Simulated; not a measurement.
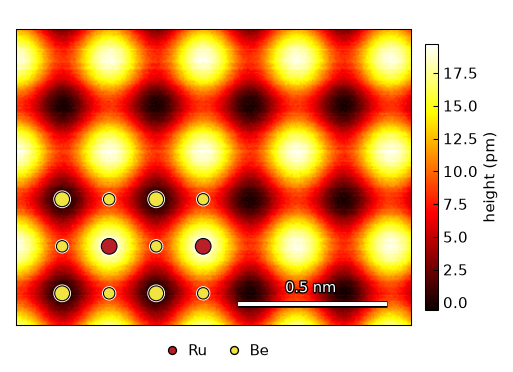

Constant-current image at a set point of 1.6 × 10⁻³ e/Å³ of Be3Ru(001) (I4/mmm bulk, the cell from a database of computed structures, not from a measurement, 5 atomic planes (those closer than 0.6 Å count as one), 7 Å, BeRu-terminated, slab composition Be7Ru3), sample bias +1.50 V. The atoms seen from above are drawn over one corner (deeper ones smaller). Noise was added to mimic a scan.

Images follow the Tersoff–Hamann model: the current is the local density of the sample's states between the Fermi level and the bias, at the tip's centre. Bias windows are sharp sums over the levels of the k mesh.

The calculation used DFT PBE, scalar-relativistic, plane waves, PAW. Cutoff 420 eV, 19 × 19 k-points, Gaussian smearing 0.1 eV, dipole correction. The slab is a cut without reconstruction beyond its cell, at the source's lattice constants, with its lower half held fixed and the rest relaxed. No spin polarisation. The run couldn't confirm all of its levels under its output density. The run warns that the functional's potential is rough in the thin density of the vacuum, where the tip is; weak contrasts and barriers may feel it. On this mesh the free atoms still feel up to 0.11 eV/Å.

> What lies under the maxima and minima of this image?

The brightest spots lie over the top Ru atoms; the darkest points are over the top Be atoms. The corrugation is 19 pm at a mean tip height of 3.0 Å.

Time and hardware: of two timed runs behind this (inputs of 10 atoms), the shorter needed 2.7 min of wall time and the longer 3.4 min, on one thread of Arm Neoverse N1. Of these: PBE relaxation, 3.4 min. Launch command: `dft run input.yaml --threads 1 --pin off --max-ram 2211MiB --backend cpu --events-out ev --progress --plain --runs-dir out`. The hosts were shared, and the program was a development build.
